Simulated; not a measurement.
# CaC₂: zone-centre modes as displacements

CaC₂ (space group R3̄m, No. 166). The arrows show how the atoms move in three of the vibrations at the zone centre; half a period later all arrows turn round. Modes computed with r²SCAN by linear response (a plane-wave cutoff of 500 eV and 6 × 6 × 6 k-points), at the computed lattice constants.

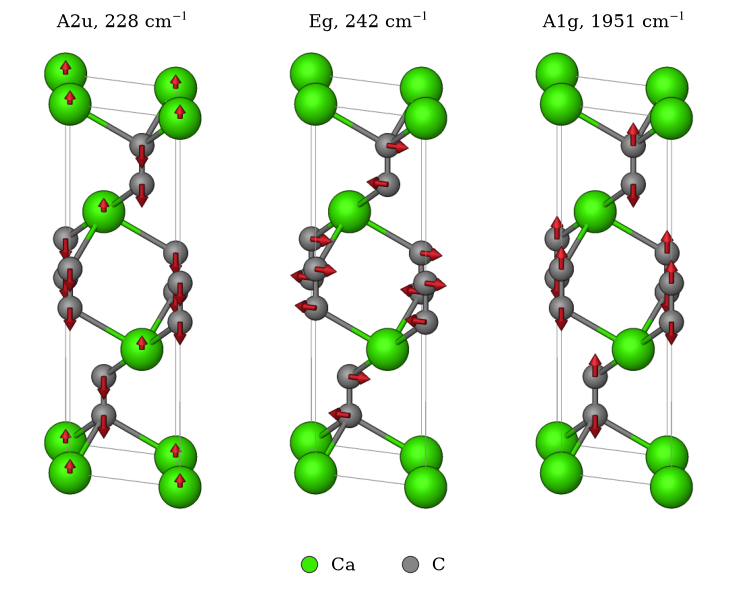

The A2u mode at 228 cm⁻¹: C has 63 % of the kinetic energy. It absorbs infrared light. The Eg mode at 242 cm⁻¹ is twofold, so the motion can also point elsewhere; in it the Ca atom stays at rest and the C atoms move. It absorbs no infrared light. The A1g mode at 1951 cm⁻¹: the Ca atom stays at rest and the C atoms move. It absorbs no infrared light. The electric field that a polar vibration sets up near the zone centre splits off a longitudinal mode at a higher frequency, which isn't drawn here.

Away from the zone centre this structure has imaginary frequencies with r²SCAN, so it isn't stable at this level.

Whether CaC₂ takes this structure at room conditions isn't tested here.

The run (DFPT phonons, r2SCAN, CaC2, 3 atoms, k-mesh 6×6×6, cutoff 500 eV) took 55 s on 4 threads of Arm Neoverse V2, shared host.
